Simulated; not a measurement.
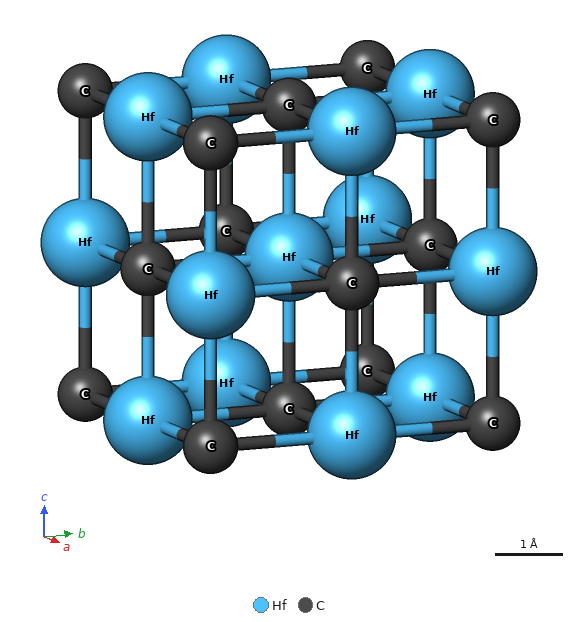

Figure 1. The structure as given in the input (ball-and-stick view of the cell 4 times as large as that of the calculation, set on its symmetry axes, seen slightly off an axis). An atom can appear more than once, as a periodic image. Near neighbours in the periodic cell (some may lie outside the picture): Hf has 6 C at 2.33 Å; C has 6 Hf at 2.33 Å.

**Run report: HfC, geometry relaxation**

- system: HfC (2 atoms in the cell)
- method: DFT PBE+D3(BJ), scalar-relativistic, plane waves, PAW, no spin polarisation

The structure derives from an entry of the Crystallography Open Database.

### Log
```
Engine: dft, x86_64-unknown-linux-gnu
Pseudopotentials: kind: paw
Pseudopotential: Hf, paw, valence charge 26, recommended cutoff 420 eV (normal), Hf.paw
Pseudopotential: C, paw, valence charge 4, recommended cutoff 420 eV (normal), C.paw
Functional definition: PBE
  parameter kappa = 0.804
  parameter beta = 0.06672455060314922
  exchange = pbe_x(kappa = kappa, mu = beta*pi^2/3)
  correlation = pbe_c(beta = beta)
Crystal: 2 atoms, lattice volume = 25.136 Å³
Basis set: ecut = 420 eV, 531 PW (Γ), exchange–correlation on 48×48×48 points (8 copies of the dense FFT grid, shifted against one another)
Bands: 19, of which v1, the nominal top of the filled ones, is band 15 counted from 1 (14 counted from 0)
Symmetry: 48 space group operations
Space group: Fm-3m (ITA 225), of the structure as read, at distance tolerance 2.9e-5 Å
k-points: 145 of 4096
Non-local potential: Hf, projectors of the file, l = 0: 3, l = 1: 2, l = 2: 2, l = 3: 3
Non-local potential: C, projectors of the file, l = 0: 2, l = 1: 2, l = 2: 1
PAW form: soft (Blöchl's): semilocal exchange-correlation on the pseudo side does not see the compensation charge
PAW one-centre angular grid: Hf, 590 points (default); XC on 64 Gauss nodes
PAW one-centre angular grid: C, 110 points (default); XC on 64 Gauss nodes
Initial density: superposition of atomic densities (neutral atoms: chi_scale 0, normalization atom), corrected by the library's trained network
Initial wavefunctions: pseudopotential atomic-orbital guess
Functional: x = pbe(κ = 0.804, μ = 0.2195149727645171), c = pbe(β = 0.06672455060314922)
SCF iter   1: F=—  HF=-15974.858593 eV  |F-HF|=—  |Δ(HF+E_count)|=         —  Δρ=1.71e-3  dr2=7.64e-4  ethr=1.77e-3  ⟨swp⟩=4.8  Hψ=11309  notcnv=0
preconditioner: auto → Kerker (q_TF=auto, 2.810 Å⁻¹)  [metal: Δε(μ)=0.026 eV  Ē_g=18.152 eV  σ=0.100 eV  W_gap=0.15  n_scr=14 (ndim 8)  ℏωp=39.2 eV  f_vac=0.000  D(μ)=0.43/eV (n_scr^D=0)]
SCF iter   2: F=—  HF=-15974.858340 eV  |F-HF|=—  |Δ(HF+E_count)|=   2.53e-4  Δρ=7.96e-4  dr2=1.01e-4  ethr=2.55e-6  ⟨swp⟩=2.2  Hψ=5733  notcnv=0
SCF iter   3: F=—  HF=-15974.858358 eV  |F-HF|=—  |Δ(HF+E_count)|=   1.82e-5  Δρ=3.44e-4  dr2=1.20e-5  ethr=3.38e-7  ⟨swp⟩=2.1  Hψ=4730  notcnv=0
SCF iter   4: F=—  HF=-15974.858354 eV  |F-HF|=—  |Δ(HF+E_count)|=   4.46e-6  Δρ=1.78e-4  dr2=3.88e-6  ethr=3.99e-8  ⟨swp⟩=3.0  Hψ=5874  notcnv=0
SCF iter   5: F=—  HF=-15974.858355 eV  |F-HF|=—  |Δ(HF+E_count)|=   7.11e-7  Δρ=4.73e-5  dr2=3.50e-7  ethr=1.29e-8  ⟨swp⟩=2.2  Hψ=4973  notcnv=0
SCF iter   6: F=-15974.858354 eV  HF=-15974.858354 eV  |F-HF|=1.82e-8  |Δ(HF+E_count)|=   3.26e-8  Δρ=5.80e-6  dr2=9.34e-9  ethr=3.33e-10  ⟨swp⟩=7.0  Hψ=14622  notcnv=0
SCF 1 converged in 6 iterations: F = -15974.858354 eV  dr2 = 9.34e-9
  greatest PAW one-centre occupation: 0.998 electrons in one spin orbital (limit 2), on the Hf atom at site 0 (counted from 0), in its partial waves of l = 0
relax step   1: F+E_penalty+E_count = -15974.85835446 eV  Δ(F+E_penalty+E_count) = +0.000e0 eV  max|allowed force component| = 3.017e-29 eV/Å  Δτ_max = 0.0000 Å  P = -4.563 GPa  Ω = 25.136 Å³  (6 SCF iters, dr2 threshold 1.00e-7 eV, accepted)
Crystal: 2 atoms, lattice volume = 24.295 Å³
Initial density: handed on by an earlier stage of this run
Initial wavefunctions: those handed on with the density
iter 1 solved again at ethr=2.39e-5 eV; its pass at ethr=3.10e-3 eV (dr2=7.16e-3 eV) is discarded
SCF iter   1: F=—  HF=-15974.864267 eV  |F-HF|=—  |Δ(HF+E_count)|=         —  Δρ=4.99e-3  dr2=7.30e-3  ethr=2.39e-5  ⟨swp⟩=1.0  Hψ=15684  notcnv=0
preconditioner: auto → Kerker (q_TF=auto, 2.826 Å⁻¹)  [metal: Δε(μ)=0.014 eV  Ē_g=18.229 eV  σ=0.100 eV  W_gap=0.08  n_scr=14 (ndim 8)  ℏωp=39.9 eV  f_vac=0.000  D(μ)=0.44/eV (n_scr^D=0)]
SCF iter   2: F=—  HF=-15974.862689 eV  |F-HF|=—  |Δ(HF+E_count)|=   1.58e-3  Δρ=1.53e-3  dr2=6.58e-4  ethr=2.39e-5  ⟨swp⟩=2.0  Hψ=3438  notcnv=0
SCF iter   3: F=—  HF=-15974.862578 eV  |F-HF|=—  |Δ(HF+E_count)|=   1.11e-4  Δρ=4.79e-4  dr2=4.75e-5  ethr=2.19e-6  ⟨swp⟩=2.0  Hψ=4356  notcnv=0
SCF iter   4: F=—  HF=-15974.862559 eV  |F-HF|=—  |Δ(HF+E_count)|=   1.88e-5  Δρ=3.70e-4  dr2=3.54e-5  ethr=1.58e-7  ⟨swp⟩=2.0  Hψ=4877  notcnv=0
SCF iter   5: F=—  HF=-15974.862553 eV  |F-HF|=—  |Δ(HF+E_count)|=   5.73e-6  Δρ=7.23e-5  dr2=1.54e-6  ethr=1.18e-7  ⟨swp⟩=2.0  Hψ=3087  notcnv=0
SCF iter   6: F=—  HF=-15974.862554 eV  |F-HF|=—  |Δ(HF+E_count)|=   7.12e-7  Δρ=3.15e-5  dr2=2.22e-7  ethr=6.67e-10  ⟨swp⟩=7.0  Hψ=14732  notcnv=0
SCF iter   7: F=-15974.862554 eV  HF=-15974.862554 eV  |F-HF|=1.95e-10  |Δ(HF+E_count)|=   1.07e-7  Δρ=6.30e-6  dr2=8.34e-9  ethr=6.67e-10  ⟨swp⟩=5.4  Hψ=11758  notcnv=0
SCF 2 converged in 7 iterations: F = -15974.862554 eV  dr2 = 8.34e-9
relax step   2: F+E_penalty+E_count = -15974.86255401 eV  Δ(F+E_penalty+E_count) = -4.200e-3 eV  max|allowed force component| = 1.328e-29 eV/Å  Δτ_max = 0.0000 Å  P = +3.678 GPa  Ω = 24.295 Å³  energy of the carried Pulay correction = +1.280e-3 eV  (7 SCF iters, dr2 threshold 2.00e-7 eV, accepted)
Crystal: 2 atoms, lattice volume = 24.663 Å³
iter 1 solved again at ethr=5.67e-6 eV; its pass at ethr=3.10e-3 eV (dr2=1.70e-3 eV) is discarded
SCF iter   1: F=—  HF=-15974.866401 eV  |F-HF|=—  |Δ(HF+E_count)|=         —  Δρ=2.24e-3  dr2=1.51e-3  ethr=5.67e-6  ⟨swp⟩=2.0  Hψ=14726  notcnv=0
preconditioner: auto → Kerker (q_TF=auto, 2.819 Å⁻¹)  [metal: Δε(μ)=0.018 eV  Ē_g=18.223 eV  σ=0.100 eV  W_gap=0.10  n_scr=14 (ndim 8)  ℏωp=39.6 eV  f_vac=0.000  D(μ)=0.45/eV (n_scr^D=0)]
SCF iter   2: F=—  HF=-15974.866077 eV  |F-HF|=—  |Δ(HF+E_count)|=   3.25e-4  Δρ=6.87e-4  dr2=1.34e-4  ethr=5.04e-6  ⟨swp⟩=2.0  Hψ=3427  notcnv=0
SCF iter   3: F=—  HF=-15974.866050 eV  |F-HF|=—  |Δ(HF+E_count)|=   2.62e-5  Δρ=2.06e-4  dr2=9.51e-6  ethr=4.48e-7  ⟨swp⟩=2.0  Hψ=4362  notcnv=0
SCF iter   4: F=—  HF=-15974.866050 eV  |F-HF|=—  |Δ(HF+E_count)|=   2.47e-8  Δρ=1.58e-4  dr2=6.59e-6  ethr=3.17e-8  ⟨swp⟩=2.0  Hψ=4491  notcnv=0
SCF iter   5: F=—  HF=-15974.866049 eV  |F-HF|=—  |Δ(HF+E_count)|=   1.46e-6  Δρ=3.72e-5  dr2=3.72e-7  ethr=2.20e-8  ⟨swp⟩=3.0  Hψ=4855  notcnv=0
SCF iter   6: F=-15974.866049 eV  HF=-15974.866049 eV  |F-HF|=5.82e-8  |Δ(HF+E_count)|=   8.37e-8  Δρ=1.69e-5  dr2=6.48e-8  ethr=6.67e-10  ⟨swp⟩=5.5  Hψ=12145  notcnv=0
SCF 3 converged in 6 iterations: F = -15974.866049 eV  dr2 = 6.48e-8
relax step   3: F+E_penalty+E_count = -15974.86604905 eV  Δ(F+E_penalty+E_count) = -3.495e-3 eV  max|allowed force component| = 1.532e-29 eV/Å  Δτ_max = 0.0000 Å  P = -0.099 GPa  Ω = 24.663 Å³  energy of the carried Pulay correction = +7.143e-4 eV  (6 SCF iters, dr2 threshold 2.00e-7 eV, accepted)
Crystal: 2 atoms, lattice volume = 24.654 Å³
iter 1 solved again at ethr=3.19e-9 eV; its pass at ethr=3.10e-3 eV (dr2=9.56e-7 eV) is discarded
SCF iter   1: F=—  HF=-15974.866070 eV  |F-HF|=—  |Δ(HF+E_count)|=         —  Δρ=5.29e-5  dr2=8.37e-7  ethr=3.19e-9  ⟨swp⟩=2.0  Hψ=14410  notcnv=0
preconditioner: auto → Kerker (q_TF=auto, 2.819 Å⁻¹)  [metal: Δε(μ)=0.017 eV  Ē_g=18.212 eV  σ=0.100 eV  W_gap=0.10  n_scr=14 (ndim 8)  ℏωp=39.6 eV  f_vac=0.000  D(μ)=0.44/eV (n_scr^D=0)]
SCF iter   2: F=—  HF=-15974.866067 eV  |F-HF|=—  |Δ(HF+E_count)|=   2.84e-6  Δρ=1.52e-5  dr2=4.67e-8  ethr=2.79e-9  ⟨swp⟩=2.0  Hψ=4339  notcnv=0
SCF iter   3: F=—  HF=-15974.866067 eV  |F-HF|=—  |Δ(HF+E_count)|=   1.14e-8  Δρ=6.37e-6  dr2=5.71e-9  ethr=8.09e-11  ⟨swp⟩=5.2  Hψ=11389  notcnv=0
SCF iter   4: F=-15974.866067 eV  HF=-15974.866067 eV  |F-HF|=1.63e-9  |Δ(HF+E_count)|=   5.67e-9  Δρ=5.08e-6  dr2=4.31e-9  ethr=1.90e-11  ⟨swp⟩=4.4  Hψ=9940  notcnv=0
SCF 4 converged in 4 iterations: F = -15974.866067 eV  dr2 = 4.31e-9
relax step   4: F+E_penalty+E_count = -15974.86606709 eV  Δ(F+E_penalty+E_count) = -1.804e-5 eV  max|allowed force component| = 4.421e-30 eV/Å  Δτ_max = 0.0000 Å  P = -0.003 GPa  Ω = 24.654 Å³  energy of the carried Pulay correction = +7.292e-4 eV  (4 SCF iters, dr2 threshold 2.43e-8 eV, accepted)
Initial wavefunctions: pseudopotential atomic-orbital guess (no wavefunctions were taken with the density)
iter 1 solved again at ethr=3.06e-9 eV; its pass at ethr=3.10e-3 eV (dr2=9.19e-7 eV) is discarded
SCF iter   1: F=—  HF=-15974.865384 eV  |F-HF|=—  |Δ(HF+E_count)|=         —  Δρ=6.68e-5  dr2=2.03e-7  ethr=3.06e-9  ⟨swp⟩=4.3  Hψ=21774  notcnv=0
preconditioner: auto → Kerker (q_TF=auto, 2.819 Å⁻¹)  [metal: Δε(μ)=0.018 eV  Ē_g=18.212 eV  σ=0.100 eV  W_gap=0.10  n_scr=14 (ndim 8)  ℏωp=39.6 eV  f_vac=0.000  D(μ)=0.44/eV (n_scr^D=0)]
SCF iter   2: F=—  HF=-15974.865382 eV  |F-HF|=—  |Δ(HF+E_count)|=   2.49e-6  Δρ=3.71e-5  dr2=7.17e-8  ethr=6.75e-10  ⟨swp⟩=2.6  Hψ=5131  notcnv=0
SCF iter   3: F=—  HF=-15974.865382 eV  |F-HF|=—  |Δ(HF+E_count)|=   5.46e-8  Δρ=2.29e-5  dr2=2.13e-8  ethr=2.39e-10  ⟨swp⟩=2.3  Hψ=4769  notcnv=0
SCF iter   4: F=—  HF=-15974.865382 eV  |F-HF|=—  |Δ(HF+E_count)|=   4.53e-8  Δρ=3.89e-6  dr2=7.59e-10  ethr=7.11e-11  ⟨swp⟩=2.0  Hψ=3524  notcnv=0
SCF iter   5: F=—  HF=-15974.865382 eV  |F-HF|=—  |Δ(HF+E_count)|=   1.20e-9  Δρ=4.50e-7  dr2=1.51e-11  ethr=1.00e-12  ⟨swp⟩=5.5  Hψ=16854  notcnv=0
SCF iter   6: F=-15974.865382 eV  HF=-15974.865382 eV  |F-HF|=1.82e-12  |Δ(HF+E_count)|=  4.91e-11  Δρ=1.47e-7  dr2=1.06e-12  ethr=1.00e-12  ⟨swp⟩=5.8  Hψ=13181  notcnv=0
SCF 5 converged in 6 iterations: F = -15974.865382 eV  dr2 = 1.06e-12
relax step   5: F+E_penalty+E_count = -15974.86538171 eV  Δ(F+E_penalty+E_count) = +6.854e-4 eV  max|allowed force component| = 1.699e-29 eV/Å  Δτ_max = 0.0000 Å  P = -0.030 GPa  Ω = 24.654 Å³  stress off target by 2.96e-2 GPa  SCF on the basis re-selected at this cell (its energy is not comparable with the rows above)  (6 SCF iters)
```

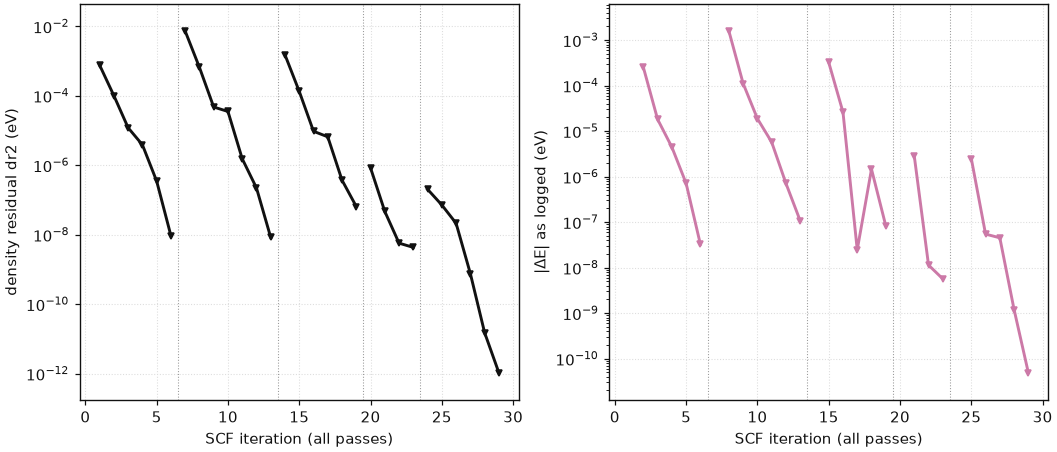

Figure 2. Convergence of the self-consistent field: density residual dr2 and size of the energy change against the SCF iteration. The dotted lines part the SCF passes of the relaxation: geometry steps, rejected trials and re-solves on a re-selected basis. The 5 passes take 4 to 7 iterations each, 29 in all.

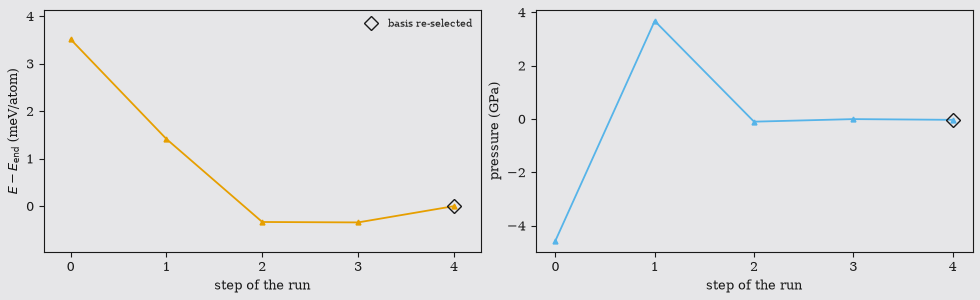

Figure 3. Progress of the relaxation, step by step (the first geometry is step 0 here and step 1 in the log).

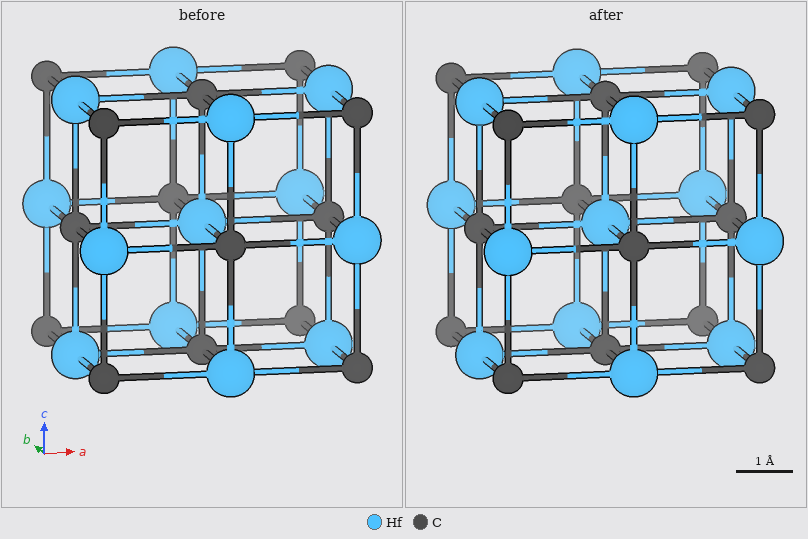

Figure 4. Before (left) and after (right) the relaxation, at one scale (ball-and-stick view of the cell 4 times as large as that of the calculation, set on its symmetry axes, seen slightly off an axis). After 3 geometry steps the energy has fallen by 3.9 meV per atom. All forces vanish by symmetry, so only the cell relaxes. The pressure goes from −4.56 to −0.03 GPa. The atoms keep their places relative to the cell (all moves are under 0.005 Å). Cell: a = b = c 4.650 → 4.620 Å (−0.6 %). Volume −1.9 %. Among the contacts that change: Hf1–C2 2.325 → 2.310 Å. The space group stays Fm-3m (No. 225). A last SCF at the same geometry on a re-selected plane-wave basis shifts the energy by +0.3 meV per atom. (Atoms are counted from 1 in the order of the input.)

```
basis re-selected at this cell: Δ(F+E_penalty+E_count) = +6.854e-4 eV, ΔP = -0.027 GPa vs the last step (what re-selecting the basis moved, of the pressure what is left beyond the Pulay correction that the steps carried, after the strain that the cell walked since its last selection, with what the two solves' SCF thresholds leave and, on support functions, any second-order correction that the steps lacked; it is no measure of the basis error at this ecutwfc). This SCF's stress stands 2.96e-2 GPa from its target on what of the cell is left free (relax.cell.stress_tol is 5.00e-2 GPa) and its largest allowed force component is 1.70e-29 eV/Å (relax.f_tol is 5.00e-3 eV/Å): within both
SCF converged after 6 iterations
Free energy (F): -15974.865382 eV
Harris-Foulkes:  -15974.865382 eV  (|F-HF|=1.82e-12)
Internal energy: -15974.863161 eV  (E = F + TS)
E sigma→0 (E₀):  -15974.864272 eV
Entropy (-TS):   -0.002220 eV (-1.110 meV/atom)
Fermi energy:    20.545783 eV
--- Per-component energies (eV) ---
  E_band       = 125.924116
  E_kinetic    = 512.936910
  E_local      = -4934.426656  (includes V_loc(G=0)·N_el)
  E_nonlocal   = -1216.711706
  E_hartree    = 2338.146212
  E_xc         = -349.458857
  E_vxc        = -327.663727  (∫ρ·V_xc dr)
  E_paw        = -7027.059230  (= ΣΔE_a)
  E_vpaw       = 1415.496848  (= ΣTr[D̂ρ^β])
  E_aug_tail   = 0.000005  (compensation charges beyond the density's cutoff)
  E_ewald      = -5297.558700
  E_disp       = -0.731139  (pairwise vdW)
  E_smearing   = -0.002220  (= −TS)
  E_closure    = 0.000000  (closes the sum)
  Σ components = -15974.865382   (vs F -15974.865382, Δ=0.00e0)
--- Forces (eV/Å), atoms counted from 1 ---
  atom   1  Hf     0.00000000    -0.00000000     0.00000000
  atom   2  C     -0.00000000     0.00000000     0.00000000
  max |Σ_I F_I| component: 3.33e-29 eV/Å
--- Stress (GPa, compression-positive) ---
       -0.029582      -0.000000      -0.000000
       -0.000000      -0.029582      -0.000000
       -0.000000      -0.000000      -0.029582
  P = ⅓ Tr σ = -0.0296 GPa (-0.296 kbar)
--- Band table (eV; the first three rows and the last of 145) ---
  k-point 0: bands = ["-40.4948", "-8.9453", "-8.9453", "-8.9453", "8.1260", "9.5469", "9.5532", "9.5532", "9.5532", "9.6412", "9.6412", "9.6412", "21.6119", "21.6119", "21.6119", "21.9198", "21.9198", "21.9198", "23.9737"]
  k-point 1: bands = ["-40.4931", "-8.9750", "-8.9480", "-8.9480", "8.2248", "9.5485", "9.5551", "9.5557", "9.5557", "9.6389", "9.6389", "9.6413", "20.8279", "21.0712", "21.0712", "22.1544", "22.1544", "22.4586", "24.4871"]
  k-point 2: bands = ["-40.4883", "-9.0586", "-8.9560", "-8.9560", "8.5095", "9.5527", "9.5628", "9.5628", "9.5648", "9.6324", "9.6324", "9.6416", "19.7562", "20.2455", "20.2455", "22.4981", "22.4981", "22.8970", "25.5781"]
  k-point 144: bands = ["-40.4355", "-9.3911", "-9.3911", "-9.2082", "9.5249", "9.5796", "9.5859", "9.5859", "9.6093", "9.6137", "9.6137", "10.8982", "17.5204", "17.8052", "17.8052", "24.2715", "24.2715", "27.4277", "27.7847"]
--- Relaxed structure (4 steps of the walk, 4 accepted, 1 SCFs on fresh bases) ---
  F+E_penalty+E_count = -15974.86538171 eV   max|allowed force component| = 1.699e-29 eV/Å   (the final SCF, on the basis selected at the relaxed cell)
  cell:  # Å, volume = 24.6536 Å³
    - [-6.623983642764266e-34, 2.310026143395058, 2.310026143395058]
    - [2.310026143395058, 2.522209156283317e-33, 2.310026143395058]
    - [2.310026143395058, 2.310026143395058, 4.9679877320731994e-33]
  atoms:
    - { symbol: Hf, position: [0.5, 0.5, 0.5] }
    - { symbol: C, position: [4.3143591944437104e-36, -4.745795113888337e-36, -7.76584654997492e-36] }
```

### Trajectory as extended XYZ (Å, eV, eV/Å), 5 frames, from step=1 to step=5
```
2
Lattice="0.0000 2.3250 2.3250 2.3250 0.0000 2.3250 2.3250 2.3250 0.0000" Properties=species:S:1:pos:R:3:forces:R:3 step=1 energy=-15974.85835 pressure_GPa=-4.56
Hf    2.3250    2.3250    2.3250    0.0000   0.0000   0.0000
C     0.0000    0.0000    0.0000    0.0000   0.0000   0.0000
2
Lattice="0.0000 2.2988 2.2988 2.2988 0.0000 2.2988 2.2988 2.2988 0.0000" Properties=species:S:1:pos:R:3:forces:R:3 step=2 energy=-15974.86255 pressure_GPa=3.68
Hf    2.2988    2.2988    2.2988    0.0000   0.0000   0.0000
C     0.0000    0.0000    0.0000    0.0000   0.0000   0.0000
2
Lattice="0.0000 2.3103 2.3103 2.3103 0.0000 2.3103 2.3103 2.3103 0.0000" Properties=species:S:1:pos:R:3:forces:R:3 step=3 energy=-15974.86605 pressure_GPa=-0.10
Hf    2.3103    2.3103    2.3103    0.0000   0.0000   0.0000
C     0.0000    0.0000    0.0000    0.0000   0.0000   0.0000
2
Lattice="0.0000 2.3100 2.3100 2.3100 0.0000 2.3100 2.3100 2.3100 0.0000" Properties=species:S:1:pos:R:3:forces:R:3 step=4 energy=-15974.86607 pressure_GPa=-0.00
Hf    2.3100    2.3100    2.3100    0.0000   0.0000   0.0000
C     0.0000    0.0000    0.0000    0.0000   0.0000   0.0000
2
Lattice="0.0000 2.3100 2.3100 2.3100 0.0000 2.3100 2.3100 2.3100 0.0000" Properties=species:S:1:pos:R:3:forces:R:3 step=5 energy=-15974.86538 pressure_GPa=-0.03
Hf    2.3100    2.3100    2.3100    0.0000   0.0000   0.0000
C     0.0000    0.0000    0.0000    0.0000   0.0000   0.0000
```

This output came from the following input.

### The input
```yaml
crystal:
  lattice:
    - [0.0, 2.325, 2.325]
    - [2.325, 0.0, 2.325]
    - [2.325, 2.325, 0.0]
  atoms:
    - { symbol: Hf, position: [0.5, 0.5, 0.5] }
    - { symbol: C, position: [0.0, 0.0, 0.0] }
basis:
  ecutwfc: 420
kpoints:
  mp_grid: { grid: [16, 16, 16] }
hamiltonian:
  xc: pbe
  dispersion: d3bj
scf:
  occupations: { method: gaussian, width: 0.1 }
output:
  forces: true
  stress: true
  eigenvalues: true
relax:
  adjacent_minimum: "off"
  f_tol: 0.005
  max_steps: 80
  cell: { stress_tol: 0.05 }
```

Run as:
```bash
dft run input.yaml --threads 2 --pin off --max-ram 6144MiB --backend cpu --events-out ev --progress --plain --runs-dir out
```

### Summary

| quantity | value |
| --- | --- |
| outcome | converged |
| space group (tolerance 0.01 Å) | Fm-3m (225) |
| electrons treated | 30 |
| free energy | −15974.8654 eV |
| Fermi energy | 20.546 eV |
| gap on the k-point mesh | none (metallic) |
| pressure | −0.03 GPa |
| final volume | 24.65 Å³ |
| largest force (length of the vector) at the end | under 0.001 eV/Å |
| final cell | a = 3.267 Å, b = 3.267 Å, c = 3.267 Å, α = 60.00°, β = 60.00°, γ = 60.00° |
| hardware | 2 threads of AMD EPYC (Zen 5), 16 GiB of memory available, shared host |
| wall time | 3.7 s (CPU time 7 s) |
| peak memory | 0.43 GiB |

### Remarks

Spin–orbit coupling is left out, which matters for Hf.
